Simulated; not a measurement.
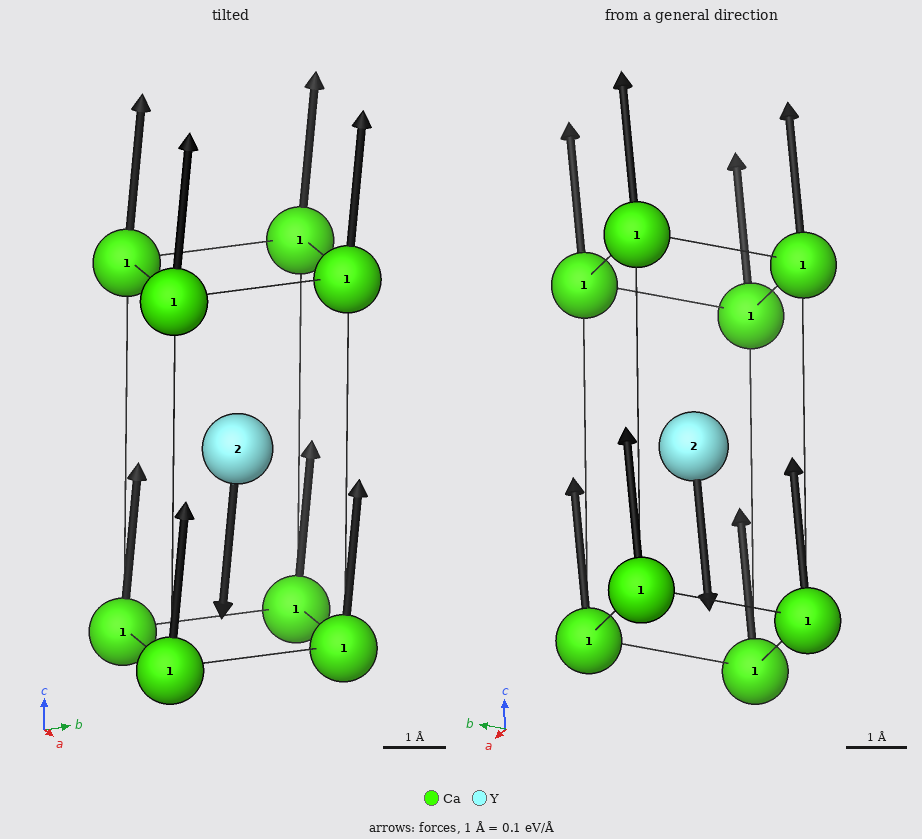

An orthographic spheres-only view of the structure, slightly off an axis and from a general direction. Atoms at the boundary of the simulation cell (the box) are drawn once for each face, edge or corner they touch. The arrows are the computed forces on the atoms.

System: CaY. Method used: unnamed code, DFT PBE, scalar-relativistic, plane waves, PAW. It ran with a basis cut at 420 eV, the zone sampled with 12×12×6 points, Gaussian smearing of 0.1 eV, no spin polarisation.

Q: Is this an equilibrium geometry?

A: No. The atoms still feel forces of up to about 0.23 eV/Å, far above a usual threshold of 0.01 to 0.03 eV/Å.

Q: On which atom is the force largest?

A: Ca1 and Y2, about 0.23 eV/Å.

Provenance: a structure listed in the Materials Project. The cell was then strained or its atoms displaced on purpose. An electronic-structure calculation with the program was run on it.

Timing: the PBE single point behind this (2 atoms in its input) needed 26 s of wall time on one thread (processor not recorded). The program was a development build.
